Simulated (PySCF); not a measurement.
# 4-methyl-1-pentene: electronic excitations at several levels of theory, part 2 of 2

PySCF 2.14.0. Atoms count from 0. The steps go on from the part before.

### 6 Ultraviolet spectrum: B3LYP/def2-SVPD

The job: settings as JSON, then the geometry in Å.

```
{"job": {"kind": "uv", "xc": "B3LYP", "basis": "def2-SVPD", "ip": true}, "charge": 0, "multiplicity": 1}
C     -2.752789    -0.198994     0.183312
C     -1.684487     0.584900     0.335931
C     -0.473298     0.588604    -0.540392
C      0.830243     0.246867     0.196427
C      0.793645    -1.160450     0.779112
C      2.031568     0.434082    -0.722093
H     -2.814136    -0.922499    -0.636522
H     -3.605494    -0.146680     0.865503
H     -1.667036     1.293280     1.175579
H     -0.615005    -0.115706    -1.379319
H     -0.362452     1.592244    -0.990191
H      0.930633     0.960610     1.036221
H      1.721065    -1.389222     1.326778
H      0.685739    -1.910736    -0.022494
H     -0.052876    -1.291413     1.469455
H      2.080006     1.459036    -1.122101
H      2.975930     0.233651    -0.192734
H      1.979253    -0.256676    -1.580314
```

With the program's defaults for keys left out, this is: TDDFT B3LYP/def2-SVPD, vertical, gas phase, core orbitals frozen in the response.

The log of the run:

```text
coarse grid: 13960 points
cycle   1  E = -235.5832215935  dE =  2.527e-01  |g| = 4.597e-01  |ddm| = 7.074e+00
cycle   2  E = -235.5590802437  dE =  2.414e-02  |g| = 5.528e-01  |ddm| = 1.766e+00
cycle   3  E = -235.6444266135  dE = -8.535e-02  |g| = 4.185e-02  |ddm| = 8.963e-01
cycle   4  E = -235.6446439179  dE = -2.173e-04  |g| = 3.009e-02  |ddm| = 1.372e-01
cycle   5  E = -235.6448597914  dE = -2.159e-04  |g| = 8.898e-03  |ddm| = 5.211e-02
cycle   6  E = -235.6448794622  dE = -1.967e-05  |g| = 2.538e-03  |ddm| = 1.757e-02
cycle   7  E = -235.6448810883  dE = -1.626e-06  |g| = 3.125e-04  |ddm| = 4.581e-03
final grid: 131712 points
cycle   8  E = -235.6946947868  dE = -5.228e-05  |g| = 5.655e-03  |ddm| = 2.060e-01
cycle   9  E = -235.6946902004  dE =  4.586e-06  |g| = 6.988e-03  |ddm| = 2.516e-02
cycle  10  E = -235.6947035496  dE = -1.335e-05  |g| = 7.549e-04  |ddm| = 1.164e-02
cycle  11  E = -235.6947036852  dE = -1.356e-07  |g| = 2.523e-04  |ddm| = 1.509e-03
cycle  12  E = -235.6947037003  dE = -1.506e-08  |g| = 8.422e-05  |ddm| = 5.428e-04
cycle  13  E = -235.6947037020  dE = -1.788e-09  |g| = 1.936e-05  |ddm| = 1.889e-04
cycle  14  E = -235.6947037021  dE = -9.169e-11  |g| = 2.864e-06  |ddm| = 4.485e-05
converged SCF energy = -235.6947037021

Static polarisability (au): isotropic 76.709, principal 67.444 69.377 93.308

Singlet excitations
state   eV       nm        f      main configurations
  1   6.8718    180.4   0.03185   H->L+1 0.80, H->L+3 0.10
  2   7.1719    172.9   0.32766   H->L 0.78
  3   7.2349    171.4   0.00935   H->L+2 0.94
  4   7.3796    168.0   0.05406   H->L+3 0.78, H->L+1 0.14
  5   7.7871    159.2   0.01041   H-2->L 0.46, H->L+4 0.40
  6   7.8036    158.9   0.00747   H->L+4 0.52, H-2->L 0.34
  7   7.9505    155.9   0.00236   H-1->L 0.91
  8   8.1731    151.7   0.00210   H->L+5 0.92
  9   8.4509    146.7   0.00457   H->L+6 0.65, H-4->L 0.21
 10   8.4766    146.3   0.00217   H-4->L 0.47, H->L+6 0.28, H-2->L 0.09

Triplet excitations (Tamm-Dancoff, eV): 4.4098 6.7804 7.1512 7.2755
Vertical ionisation energy (delta-SCF) = 9.4417 eV
```

It took 1.8 min on 1 thread, shared host.

Key values: HOMO -7.13 eV, LUMO 0.05 eV; lowest singlet 6.87 eV.

### 7 Excited states and response: PBE0/def2-SVPD

The job, as its differences from that of step 6:

```diff
@@ -1,2 +1,2 @@
-{"job": {"kind": "uv", "xc": "B3LYP", "basis": "def2-SVPD", "ip": true}, "charge": 0, "multiplicity": 1}
+{"job": {"kind": "uv", "xc": "PBE0", "basis": "def2-SVPD", "ip": true}, "charge": 0, "multiplicity": 1}
 C     -2.752789    -0.198994     0.183312
```

With the program's defaults for keys left out, this is: TDDFT PBE0/def2-SVPD, vertical, gas phase, core orbitals frozen in the response.

The log of the run:

```text
coarse grid: 13960 points
cycle   1  E = -235.3101315813  dE =  2.865e-01  |g| = 3.990e-01  |ddm| = 6.184e+00
cycle   2  E = -235.3037997699  dE =  6.332e-03  |g| = 4.382e-01  |ddm| = 1.464e+00
cycle   3  E = -235.3566104998  dE = -5.281e-02  |g| = 3.236e-02  |ddm| = 6.927e-01
cycle   4  E = -235.3567327574  dE = -1.223e-04  |g| = 2.382e-02  |ddm| = 1.068e-01
cycle   5  E = -235.3568692042  dE = -1.364e-04  |g| = 6.358e-03  |ddm| = 4.333e-02
cycle   6  E = -235.3568792764  dE = -1.007e-05  |g| = 1.777e-03  |ddm| = 1.299e-02
cycle   7  E = -235.3568800639  dE = -7.875e-07  |g| = 2.459e-04  |ddm| = 3.150e-03
final grid: 131712 points
cycle   8  E = -235.3939895888  dE = -4.473e-05  |g| = 8.044e-03  |ddm| = 1.976e-01
cycle   9  E = -235.3939840330  dE =  5.556e-06  |g| = 9.264e-03  |ddm| = 3.334e-02
cycle  10  E = -235.3940073249  dE = -2.329e-05  |g| = 1.016e-03  |ddm| = 1.514e-02
cycle  11  E = -235.3940075789  dE = -2.540e-07  |g| = 2.706e-04  |ddm| = 2.016e-03
cycle  12  E = -235.3940075961  dE = -1.718e-08  |g| = 9.137e-05  |ddm| = 6.265e-04
cycle  13  E = -235.3940075981  dE = -2.073e-09  |g| = 2.261e-05  |ddm| = 2.246e-04
cycle  14  E = -235.3940075983  dE = -1.255e-10  |g| = 3.576e-06  |ddm| = 5.381e-05
converged SCF energy = -235.3940075983

Static polarisability (au): isotropic 76.058, principal 66.806 68.775 92.592

Singlet excitations
state   eV       nm        f      main configurations
  1   7.1424    173.6   0.06296   H->L+1 0.69, H->L 0.14, H->L+3 0.14
  2   7.2967    169.9   0.34399   H->L 0.78, H->L+1 0.10
  3   7.5097    165.1   0.00245   H->L+2 0.95
  4   7.6817    161.4   0.03911   H->L+3 0.75, H->L+1 0.18
  5   7.8844    157.3   0.00060   H-2->L 0.71, H-4->L 0.18
  6   8.0970    153.1   0.00963   H->L+4 0.78, H-1->L 0.14
  7   8.1115    152.8   0.00263   H-1->L 0.71, H->L+4 0.14, H-2->L 0.08
  8   8.5028    145.8   0.00244   H->L+5 0.89
  9   8.6306    143.7   0.00497   H-4->L 0.63, H-2->L 0.13
 10   8.7553    141.6   0.00552   H-1->L+1 0.86

Triplet excitations (Tamm-Dancoff, eV): 4.3186 7.0295 7.3799 7.4382
Vertical ionisation energy (delta-SCF) = 9.4172 eV
```

It took 2.3 min on 1 thread, shared host.

In short: HOMO -7.35 eV, LUMO 0.30 eV; lowest singlet 7.14 eV.

### 8 TDDFT and polarisability: BHandHLYP/def2-SVPD

The job, as its differences from that of step 7:

```diff
@@ -1,2 +1,2 @@
-{"job": {"kind": "uv", "xc": "PBE0", "basis": "def2-SVPD", "ip": true}, "charge": 0, "multiplicity": 1}
+{"job": {"kind": "uv", "xc": "BHandHLYP", "basis": "def2-SVPD", "ip": true}, "charge": 0, "multiplicity": 1}
 C     -2.752789    -0.198994     0.183312
```

Method: TDDFT BHandHLYP/def2-SVPD, vertical, gas phase, core orbitals frozen in the response.

The log of the run:

```text
coarse grid: 13960 points
cycle   1  E = -235.4631574233  dE =  4.754e-01  |g| = 3.128e-01  |ddm| = 6.190e+00
cycle   2  E = -235.4843108394  dE = -2.115e-02  |g| = 1.942e-01  |ddm| = 1.099e+00
cycle   3  E = -235.4941797067  dE = -9.869e-03  |g| = 4.012e-02  |ddm| = 3.904e-01
cycle   4  E = -235.4946268119  dE = -4.471e-04  |g| = 9.700e-03  |ddm| = 1.059e-01
cycle   5  E = -235.4946501788  dE = -2.337e-05  |g| = 1.784e-03  |ddm| = 2.137e-02
cycle   6  E = -235.4946510190  dE = -8.402e-07  |g| = 3.633e-04  |ddm| = 4.295e-03
final grid: 131712 points
cycle   7  E = -235.5281933733  dE = -2.453e-05  |g| = 2.676e-03  |ddm| = 1.142e-01
cycle   8  E = -235.5281941263  dE = -7.530e-07  |g| = 2.162e-03  |ddm| = 1.449e-02
cycle   9  E = -235.5281953849  dE = -1.259e-06  |g| = 1.860e-04  |ddm| = 3.761e-03
cycle  10  E = -235.5281953909  dE = -6.016e-09  |g| = 1.293e-04  |ddm| = 7.786e-04
cycle  11  E = -235.5281953952  dE = -4.252e-09  |g| = 2.076e-05  |ddm| = 2.638e-04
cycle  12  E = -235.5281953953  dE = -1.151e-10  |g| = 6.377e-06  |ddm| = 5.679e-05
converged SCF energy = -235.5281953953

Static polarisability (au): isotropic 74.507, principal 65.484 67.378 90.660

Singlet excitations
state   eV       nm        f      main configurations
  1   7.3515    168.7   0.11754   H->L 0.59, H->L+3 0.33
  2   7.3892    167.8   0.36139   H->L+1 0.82
  3   7.7378    160.2   0.00236   H->L+2 0.77, H->L+3 0.12
  4   8.0941    153.2   0.02210   H->L+3 0.33, H->L 0.24, H->L+5 0.17
  5   8.3986    147.6   0.00090   H-2->L+1 0.38, H-4->L+1 0.23, H-2->L 0.18
  6   8.5155    145.6   0.00449   H->L+4 0.79
  7   8.9220    139.0   0.00732   H->L+5 0.62, H->L+4 0.09, H->L+10 0.09
  8   9.0377    137.2   0.00102   H-1->L 0.29, H-1->L+1 0.19, H-5->L+1 0.10
  9   9.1840    135.0   0.00255   H->L+6 0.77
 10   9.3360    132.8   0.01100   H->L+7 0.52, H-1->L 0.17

Triplet excitations (Tamm-Dancoff, eV): 4.2353 7.2144 7.6312 7.9053
Vertical ionisation energy (delta-SCF) = 9.3241 eV
```

It took 2.3 min on 1 thread, shared host.

This run: HOMO -8.32 eV, LUMO 1.29 eV; lowest singlet 7.35 eV.

### 9 Comparing the runs: electronic excitations

Excitations and ground-state properties, with basis size and wall time:

```csv
run,lowest singlet (eV),brightest (eV),f,gap (eV),α (Å³),μ (D),functions,time
HF/def2-SVPD,7.46,7.46,0.504,12.61,10.78,0.38,216,26 s
LDA/def2-SVPD,6.48,6.83,0.172,5.43,11.84,0.43,216,93 s
PBE/def2-SVPD,6.41,6.84,0.163,5.50,11.65,0.41,216,2.2 min
B3LYP/def2-SVPD,6.87,7.17,0.328,7.18,11.37,0.40,216,1.8 min
PBE0/def2-SVPD,7.14,7.30,0.344,7.65,11.27,0.40,216,2.3 min
BHandHLYP/def2-SVPD,7.35,7.39,0.361,9.61,11.04,0.38,216,2.3 min
```

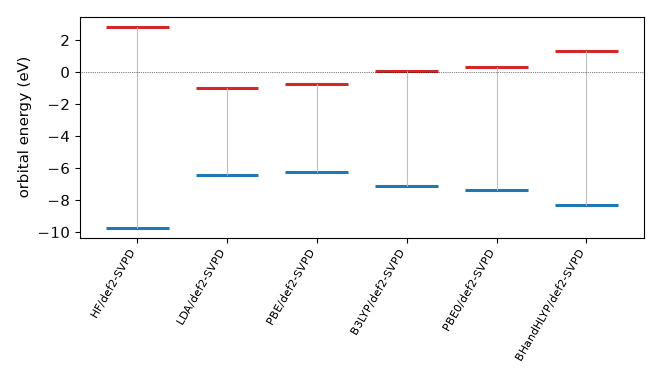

HOMO (blue) and LUMO (red) run by run.

Measured dipole: 0.27 D (unstated (gas or solution; conformer average); Muller, Mokrushina, Arlt, J. Chem. Eng. Data 57 (2012) 1231, supporting information).

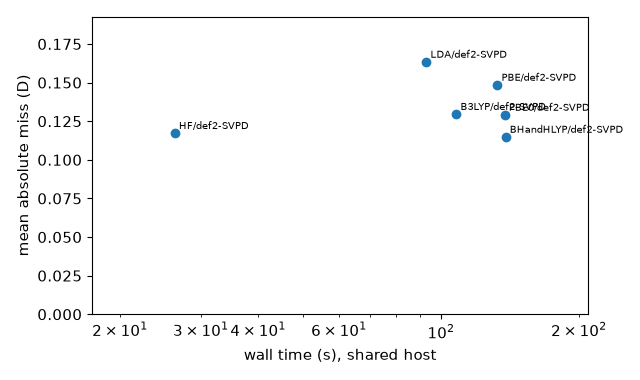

Cost against miss for the measured dipole.

### 10 Summary of results

The summary covers parts 1 to 2.

| quantity | value |
| --- | --- |
| point group | C1 |
| rotational constants (main isotopes) | 6.81, 1.98, 1.70 GHz |
| lowest singlet (HF/def2-SVPD) | 7.46 eV (166 nm), f = 0.504 |
| lowest triplet | 3.70 eV |
| vertical ionisation energy (ΔSCF) | 8.22 eV |
| range of the lowest singlet | 6.41 to 7.46 eV |

**Reading.** Single values in the summary come from the first run of each kind that ended normally (HF/def2-SVPD), which need not be the best level. The optimisation took 4 steps and gained 0.029 eV; among the close pairs (by a distance rule), C1–H8 changed most, from 1.088 to 1.099 Å. The first singlet state (HOMO→LUMO+5 0.51, HOMO→LUMO+4 0.25) lies at 7.46 eV and is bright. The lowest triplet lies 3.76 eV below the lowest singlet (triplets in Tamm-Dancoff, singlets in full TDDFT). At HF/def2-SVPD, the highest states lie near or above the ionisation energy, where they hang on the basis. ΔSCF puts the ionisation energy at 8.22 eV, 1.54 eV below −ε(HOMO). The dipole moment, 0.38 D, compares with 0.27 D measured (one conformer here). The lowest singlet runs from 6.41 eV (PBE/def2-SVPD) to 7.46 eV (HF/def2-SVPD), while the orbital gap spans 5.43 to 12.61 eV: the excitation energy moves far less from run to run than the orbital gap does. The lowest state need not be the same one in every run. For the measured dipole, BHandHLYP/def2-SVPD misses least (0.11 D, 2.3 min) and LDA/def2-SVPD most (0.16 D, 93 s); the quickest, HF/def2-SVPD, misses by 0.12 D in 26 s. One molecule ranks no method: errors cancel, and vibration and temperature are missing from all runs.
